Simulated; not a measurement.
# Te_F in Cs₂SiF₆ by LDA and PBEsol

Te on an F site (Te_F) in Cs₂SiF₆ (Fm3̄m), in a supercell of 72 atoms, run with LDA and with PBEsol, both on PBEsol geometries, the first with 1 × 1 × 1 k-points, the second with 2 × 2 × 2 k-points. Chemical potentials are those of the pure elements in each functional. For F that is the F-rich limit. Other conditions shift all charge states alike, by an amount that depends on the compounds of Te too. Each panel has its own valence edge at zero. The table lists the levels that lie inside the gap in both.

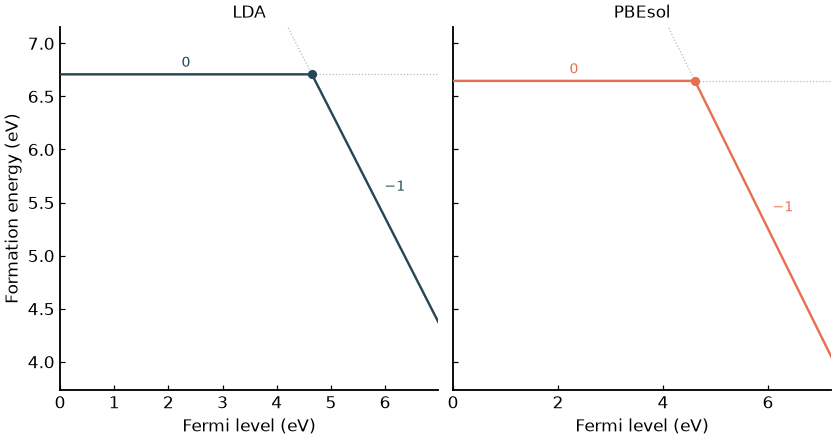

| level above the valence edge (eV) | LDA | PBEsol |
| --- | --- | --- |
| ε(0/−1) | 4.65 | 4.61 |
| gap | 6.98 | 7.21 |

The gap opens from 6.98 eV in LDA to 7.21 eV in PBEsol. Through the gap the lowest state goes 0 → −1 in both. ε(0/−1) moves down by 0.04 eV, counted from each one's valence edge. The k-points differ too, so differences of a tenth of an eV needn't come from the functional. Charge states from 0 to −1 were run. Dotted lines continue the other charge states. The host's structure is taken as given; whether Cs₂SiF₆ has it at room conditions isn't tested.

Unless a measurement is named, the values are calculated.

Measured cost of this study's runs, whether or not they are used above, all on 4 threads of Arm Neoverse V2, shared host:

| run | level | formula | atoms | charge | k-mesh | cutoff | runs | wall time |
| --- | --- | --- | --- | --- | --- | --- | --- | --- |
| cell relaxation | PBEsol | Cs2SiF6 | 9 | 0 | 6×6×6 | 420 eV | 1 | 4.6 s |
| DFPT phonons | PBEsol | Cs2SiF6 | 9 | 0 | 5×5×5 | 420 eV | 1 | 87 s |
| SCF | PBEsol | Cs2SiF6 | 9 to 72 | 0 | 1×1×1 to 6×6×6 | 420 eV | 2 | 1.5 to 8.1 s each |
| relaxation of atoms | PBEsol | Cs2SiF6; Cs16Si8TeF47 | 72 | -1 to 0 | 1×1×1 | 420 eV | 3 | 15 s to 3.2 min each |
| relaxation of atoms | PBEsol, spin-polarised | Cs16Si8TeF47 | 72 | 0 | 1×1×1 | 420 eV | 1 | 8.6 min |
| relaxation of atoms and bands | PBEsol | Cs2SiF6 | 9 | 0 | 2×2×2 | 420 eV | 1 | 5 s |
| SCF, from a saved state | PBEsol | Cs16Si8TeF47 | 72 | -1 | 2×2×2 | 420 eV | 1 | 2.2 min |
| SCF, from a saved state | PBEsol, spin-polarised | Cs16Si8TeF47 | 72 | 0 | 2×2×2 | 420 eV | 1 | 38 min |
| SCF and fields at the nuclei, from a saved state | PBEsol, spin-polarised | Cs16Si8TeF47 | 72 | 0 | 2×2×2 | 420 eV | 1 | 5.8 min |
| SCF and bands | PBEsol | Cs2SiF6 | 9 | 0 | 4×4×4 | 420 eV | 1 | 5.5 s |
| place-levels (post-processing) | PBEsol | Cs16Si8TeF47 | 72 | 0 | – | – | 1 | 0.19 s |
| SCF | LDA | Cs16Si8TeF47 | 72 | -1 | 1×1×1 | 420 eV | 1 | 37 s |
| SCF | LDA, spin-polarised | Cs16Si8TeF47 | 72 | 0 | 1×1×1 | 420 eV | 1 | 86 s |
| SCF and bands | LDA | Cs2SiF6 | 9 | 0 | 2×2×2 | 420 eV | 1 | 4.6 s |
| place-levels (post-processing) | LDA | Cs16Si8TeF47 | 72 | 0 | – | – | 1 | 0.12 s |

Each time is that of one step. Some steps read the files of earlier runs, which need not all be listed here.
